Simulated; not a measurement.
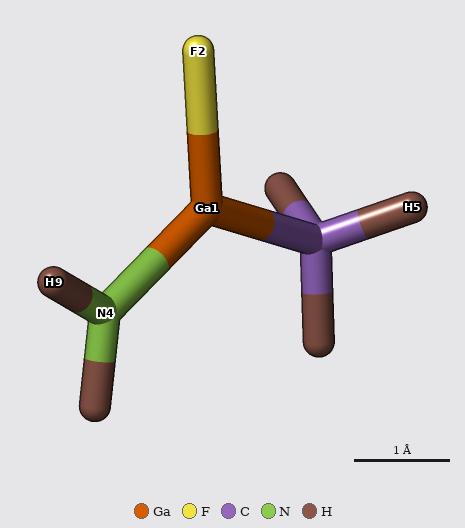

*The starting structure (stick view, seen at a tilt; atoms are numbered from 1 in the order of the input). Sticks mark near contacts.*

Bond lengths as drawn: C–Ga 1.94 Å, C–H 1.09 Å, F–Ga 1.77 Å, Ga–N 1.80 Å and H–N 1.00 to 1.01 Å.

## CH$_{5}$FGaN: geometry relaxation

The run: geometry relaxation of CH$_{5}$FGaN. Method and program: RKS PBE0-D4/def2-TZVP.

Figures and captions count atoms from 1; the log counts them from 0 in places.

**Input file**
```yaml
crystal:
  periodic: [false, false, false]
  atoms:
    - {symbol: Ga, position_ang: [0.002030, -0.404820, -0.440582]}
    - {symbol: F, position_ang: [1.115773, -0.017457, -1.759476]}
    - {symbol: C, position_ang: [0.749789, -0.811472, 1.305546]}
    - {symbol: N, position_ang: [-1.706389, -0.381673, -1.018069]}
    - {symbol: H, position_ang: [1.396865, 0.006829, 1.624810]}
    - {symbol: H, position_ang: [-0.030579, -0.960812, 2.051903]}
    - {symbol: H, position_ang: [1.357331, -1.716146, 1.245068]}
    - {symbol: H, position_ang: [-2.509291, -0.565526, -0.443334]}
    - {symbol: H, position_ang: [-1.952235, -0.147817, -1.964498]}
basis:
  gaussian: {orbitals: def2-TZVP}
hamiltonian: {xc: pbe0, dispersion: d4}
relax: {f_tol: 0.005, max_steps: 200}
```

Machine: 8 threads of Intel Xeon, 31 GiB of memory available, shared host.

Launch command:
```bash
dft run in.yaml --threads 8 --pin off --events-out ev --progress --plain --max-ram 19148MiB
```

**The program's output**
```
Functional definition: PBE0
  name "PBE0"
  cite "Adamo & Barone, J. Chem. Phys. 110, 6158 (1999) doi:10.1063/1.478522"
  cite "Perdew, Burke & Ernzerhof, Phys. Rev. Lett. 77, 3865 (1996) doi:10.1103/PhysRevLett.77.3865"
  parent pbe
  parameter a = 0.25
  parameter kappa = 0.804
  parameter beta = 0.06672455060314922
  exchange = (1 - a)*pbe_x(kappa = kappa, mu = beta*pi^2/3) + a*exact_x
  correlation = pbe_c(beta = beta)
1124 factors; their error is unknown
mean field evaluation 1: about -57681.6187 eV, gradient 8.6e1 eV
mean field evaluation 2: about -57664.6959 eV, gradient 1.2e2 eV
mean field evaluation 4: about -57694.9697 eV, gradient 6.6e0 eV
mean field evaluation 8: about -57695.0678 eV, gradient 1.2e-1 eV
mean field evaluation 16: about -57695.2617 eV, gradient 8.4e-5 eV
mean field -57695.26166903 eV, -2120.2617590837 hartree, gradient 7.6e-6 eV, S^2 0.000000; 0 other end points of the search recorded, 0 dependent functions left out
the calculation of the forces begins
reference -57695.26169880 eV, -2120.2617601779 hartree; 29, 29 occupied and 142, 142 virtual orbitals, 1124 factors
relax step   1: F+E_penalty+E_count = -57695.38285161 eV  Δ(F+E_penalty+E_count) = +0.000e0 eV  max|allowed force component| = 6.680e-2 eV/Å  Δτ_max = 0.0000 Å  (28 SCF iters, accepted)
these checks for a lower state are left out or cut short: starts, cluster_reference, orbital_swaps, neighbouring_geometries, increment
1124 factors; their error is unknown
mean field -57695.26169221 eV, -2120.2617599356 hartree, gradient 1.9e-5 eV, S^2 0.000000; 0 other end points of the search recorded, 0 dependent functions left out
the calculation of the forces begins
reference -57695.26172198 eV, -2120.2617610297 hartree; 29, 29 occupied and 142, 142 virtual orbitals, 1124 factors
relax step   2: F+E_penalty+E_count = -57695.38287701 eV  Δ(F+E_penalty+E_count) = -2.540e-5 eV  max|allowed force component| = 6.408e-2 eV/Å  Δτ_max = 0.0199 Å  (31 SCF iters, accepted)
these checks for a lower state are left out or cut short: starts, cluster_reference, orbital_swaps, neighbouring_geometries, increment
1124 factors; their error is unknown
mean field evaluation 32: about -57695.2620 eV, gradient 1.9e-5 eV
mean field -57695.26201832 eV, -2120.2617719199 hartree, gradient 1.9e-5 eV, S^2 0.000000; 0 other end points of the search recorded, 0 dependent functions left out
the calculation of the forces begins
reference -57695.26204809 eV, -2120.2617730140 hartree; 29, 29 occupied and 142, 142 virtual orbitals, 1124 factors
relax step   3: F+E_penalty+E_count = -57695.38320671 eV  Δ(F+E_penalty+E_count) = -3.297e-4 eV  max|allowed force component| = 3.132e-2 eV/Å  Δτ_max = 0.0099 Å  (32 SCF iters, accepted)
these checks for a lower state are left out or cut short: starts, cluster_reference, orbital_swaps, neighbouring_geometries, increment
1124 factors; their error is unknown
mean field -57695.26203404 eV, -2120.2617724977 hartree, gradient 1.9e-5 eV, S^2 0.000000; 0 other end points of the search recorded, 0 dependent functions left out
the calculation of the forces begins
reference -57695.26206381 eV, -2120.2617735918 hartree; 29, 29 occupied and 142, 142 virtual orbitals, 1124 factors
relax step   4: F+E_penalty+E_count = -57695.38322785 eV  Δ(F+E_penalty+E_count) = -2.114e-5 eV  max|allowed force component| = 2.201e-2 eV/Å  Δτ_max = 0.0010 Å  (33 SCF iters, accepted)
these checks for a lower state are left out or cut short: starts, cluster_reference, orbital_swaps, neighbouring_geometries, increment
1124 factors; their error is unknown
mean field -57695.26204627 eV, -2120.2617729473 hartree, gradient 1.9e-5 eV, S^2 0.000000; 0 other end points of the search recorded, 0 dependent functions left out
the calculation of the forces begins
reference -57695.26207605 eV, -2120.2617740414 hartree; 29, 29 occupied and 142, 142 virtual orbitals, 1124 factors
relax step   5: F+E_penalty+E_count = -57695.38325293 eV  Δ(F+E_penalty+E_count) = -2.507e-5 eV  max|allowed force component| = 3.887e-3 eV/Å  Δτ_max = 0.0025 Å  (33 SCF iters, accepted)
1124 factors; their error is unknown
mean field evaluation 64: about -57695.2620 eV, gradient 8.1e-5 eV
```

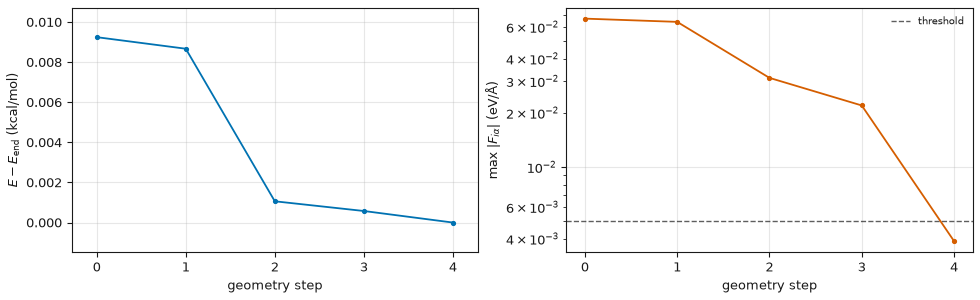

*Progress of the relaxation, step by step (the first geometry is step 0 here and step 1 in the log).*

Ga1 moves most after the best rigid fit: 0.010 Å. By element the largest moves are Ga 0.010 Å, H 0.005 Å, F 0.003 Å, N 0.003 Å, C 0.001 Å. After 4 geometry steps the energy has fallen by 0.01 kcal/mol. Largest force component: 0.067 eV/Å at the start, 0.0039 eV/Å at the end. (Atoms are counted from 1 in the order of the input.)

```
mean field -57695.26204627 eV, -2120.2617729473 hartree, gradient 3.9e-5 eV, S^2 0.000000; 1 other end points of the search recorded, 0 dependent functions left out
the calculation of the forces begins
reference -57695.26207605 eV, -2120.2617740414 hartree; 29, 29 occupied and 142, 142 virtual orbitals, 1124 factors
Total energy: -57695.38328270 eV, -2120.2662283039 hartree
Atom 0 at     0.002532    -0.414197    -0.443520 Å, force    -0.000468    -0.002411     0.002260 eV/Å
Atom 1 at     1.114298    -0.016446    -1.757094 Å, force     0.003189     0.000956    -0.003887 eV/Å
Atom 2 at     0.749963    -0.811754     1.305111 Å, force    -0.001026    -0.000396     0.000656 eV/Å
Atom 3 at    -1.706634    -0.378860    -1.017592 Å, force    -0.001903     0.002356     0.001524 eV/Å
Atom 4 at     1.394000     0.008847     1.624953 Å, force    -0.000689     0.000675     0.000329 eV/Å
Atom 5 at    -0.030728    -0.963059     2.050716 Å, force     0.000383    -0.000226     0.000064 eV/Å
Atom 6 at     1.361633    -1.713785     1.246468 Å, force     0.000326     0.000260    -0.000386 eV/Å
Atom 7 at    -2.509770    -0.561482    -0.442684 Å, force     0.000123    -0.000489    -0.000894 eV/Å
Atom 8 at    -1.951999    -0.148158    -1.964989 Å, force     0.000065    -0.000725     0.000333 eV/Å
Dipole moment:    -0.405374    -0.129068     0.436616 e Å
```

**Trajectory as extended XYZ (Å, eV, eV/Å), 5 frames, from step=1 to step=5**
```
9
Properties=species:S:1:pos:R:3:forces:R:3 step=1 energy=-57695.38285
Ga    0.0020   -0.4048   -0.4406    0.0340  -0.0400  -0.0668
F     1.1158   -0.0175   -1.7595   -0.0406   0.0013   0.0528
C     0.7498   -0.8115    1.3055   -0.0051   0.0198   0.0053
N    -1.7064   -0.3817   -1.0181    0.0059   0.0101   0.0057
H     1.3969    0.0068    1.6248    0.0063  -0.0042   0.0131
H    -0.0306   -0.9608    2.0519   -0.0002   0.0040  -0.0001
H     1.3573   -1.7161    1.2451    0.0018   0.0045  -0.0101
H    -2.5093   -0.5655   -0.4433   -0.0028   0.0047   0.0031
H    -1.9522   -0.1478   -1.9645    0.0008   0.0000  -0.0030
9
Properties=species:S:1:pos:R:3:forces:R:3 step=2 energy=-57695.38288
Ga    0.0029   -0.4241   -0.4455    0.0175   0.0641  -0.0184
F     1.1144   -0.0073   -1.7559   -0.0227  -0.0271   0.0243
C     0.7502   -0.8127    1.3052   -0.0015  -0.0170  -0.0046
N    -1.7066   -0.3829   -1.0187    0.0019  -0.0051   0.0038
H     1.3954    0.0084    1.6213   -0.0018   0.0012  -0.0101
H    -0.0307   -0.9589    2.0516   -0.0002  -0.0051  -0.0017
H     1.3601   -1.7160    1.2502    0.0041  -0.0025   0.0107
H    -2.5101   -0.5580   -0.4419    0.0015  -0.0080  -0.0031
H    -1.9522   -0.1473   -1.9648    0.0012  -0.0006  -0.0009
9
Properties=species:S:1:pos:R:3:forces:R:3 step=3 energy=-57695.38321
Ga    0.0024   -0.4145   -0.4432    0.0198   0.0096  -0.0313
F     1.1148   -0.0130   -1.7574   -0.0229  -0.0098   0.0278
C     0.7500   -0.8120    1.3053   -0.0030   0.0007   0.0003
N    -1.7066   -0.3817   -1.0183    0.0019   0.0023   0.0043
H     1.3959    0.0078    1.6234    0.0012  -0.0007   0.0009
H    -0.0307   -0.9603    2.0515    0.0001  -0.0006  -0.0004
H     1.3592   -1.7157    1.2475    0.0022   0.0005   0.0002
H    -2.5098   -0.5618   -0.4427   -0.0002  -0.0014  -0.0005
H    -1.9522   -0.1477   -1.9648    0.0009  -0.0005  -0.0013
9
Properties=species:S:1:pos:R:3:forces:R:3 step=4 energy=-57695.38323
Ga    0.0024   -0.4142   -0.4432    0.0142   0.0048  -0.0220
F     1.1146   -0.0140   -1.7573   -0.0153  -0.0062   0.0186
C     0.7500   -0.8119    1.3053   -0.0026   0.0008   0.0006
N    -1.7066   -0.3810   -1.0181    0.0006   0.0025   0.0037
H     1.3956    0.0080    1.6238    0.0007  -0.0003   0.0010
H    -0.0307   -0.9610    2.0513    0.0003  -0.0004  -0.0001
H     1.3598   -1.7152    1.2471    0.0017   0.0004  -0.0002
H    -2.5098   -0.5618   -0.4428   -0.0002  -0.0009  -0.0007
H    -1.9521   -0.1478   -1.9648    0.0007  -0.0006  -0.0008
9
Properties=species:S:1:pos:R:3:forces:R:3 step=5 energy=-57695.38325
Ga    0.0025   -0.4142   -0.4435   -0.0005  -0.0024   0.0023
F     1.1143   -0.0164   -1.7571    0.0032   0.0010  -0.0039
C     0.7500   -0.8118    1.3051   -0.0010  -0.0004   0.0007
N    -1.7066   -0.3789   -1.0176   -0.0019   0.0024   0.0015
H     1.3940    0.0088    1.6250   -0.0007   0.0007   0.0003
H    -0.0307   -0.9631    2.0507    0.0004  -0.0002   0.0001
H     1.3616   -1.7138    1.2465    0.0003   0.0003  -0.0004
H    -2.5098   -0.5615   -0.4427    0.0001  -0.0005  -0.0009
H    -1.9520   -0.1482   -1.9650    0.0001  -0.0007   0.0003
```

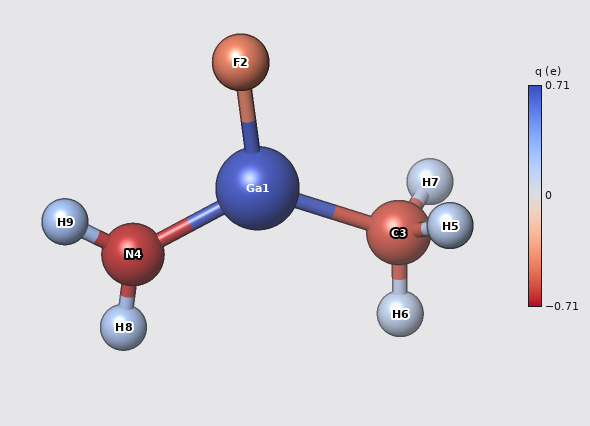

*Mulliken charges, as the colour of each atom (ball-and-stick view, seen at a tilt; atoms are numbered from 1 in the order of the input; Mulliken charges depend strongly on the basis).*

By element: Ga +0.67, F −0.42, C −0.57, N −0.64 and H +0.15 to +0.25 e.

**Key numbers**

| quantity | value |
| --- | --- |
| outcome | converged |
| total energy | −57695.3833 eV |
| mean-field energy | −57695.2621 eV |
| dispersion energy | −0.1212 eV |
| SCF solution under orbital rotations | stable |
| largest force (length of the vector) at the end | 0.005 eV/Å |
| dipole moment | 2.93 D |
| wall time | 5.5 s (CPU time 34 s) |
| peak memory | 0.48 GiB |
